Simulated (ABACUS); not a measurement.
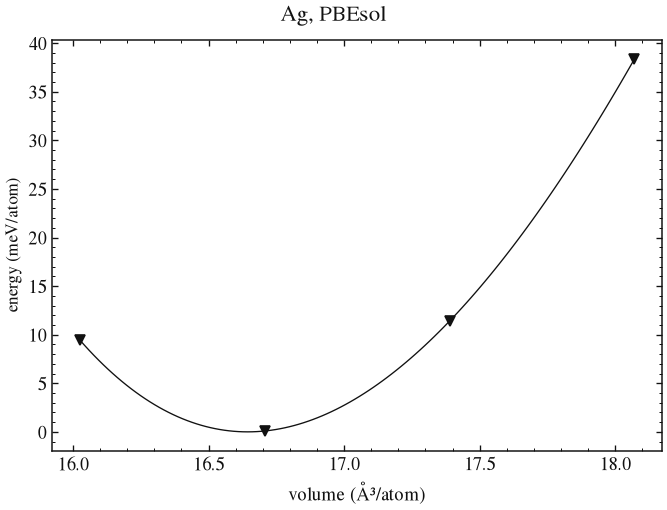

The plot gives the computed energy against volume for Ag, space group Fm-3m (No. 225).

The given structure:
```xyz
1
Lattice="0.0000 2.0427 2.0427 2.0427 0.0000 2.0427 2.0427 2.0427 0.0000" Properties=species:S:1:pos:R:3 pbc="T T T"
Ag    0.0000    0.0000    0.0000
```

Computed with ABACUS 3.10.1: DFT in plane waves or numerical atomic orbitals with pseudopotentials, no spin polarisation; energies at scaled volumes of the given cell, shape and fractions fixed, counted from the fit's minimum, third-order Birch-Murnaghan fit. Level: PBEsol.

- k mesh: 9×9×9
- occupations: Fermi–Dirac
- smearing width: 0.05 eV
- potentials: PseudoDojo NC SR 0.5 PBE stringent
- wave cutoff: 1116 eV
- density cutoff: 4463 eV
- program settings: basis pw

From this curve and the settings, what does the calculation give for the pressure at the same points?

The pressure falls from 4.87 GPa at volume 16.03 Å³/atom to −8.07 GPa at 18.07 Å³/atom, and changes sign near 16.62 Å³/atom.

```
volume (Å³/atom)  pressure (GPa)
           16.03            4.87
           16.71           -0.67
           17.39           -4.88
           18.07           -8.07
```

Cost: 5 timed runs behind this (PBEsol equation of state) took 2.3 to 12 s of wall time each (median 2.6 s), on 4 MPI ranks of Intel Xeon Platinum 8488C (Sapphire Rapids). Launch command: `OMP_NUM_THREADS=1 mpirun -np 4 abacus > log`. The hosts were shared with other jobs, which can slow a run.
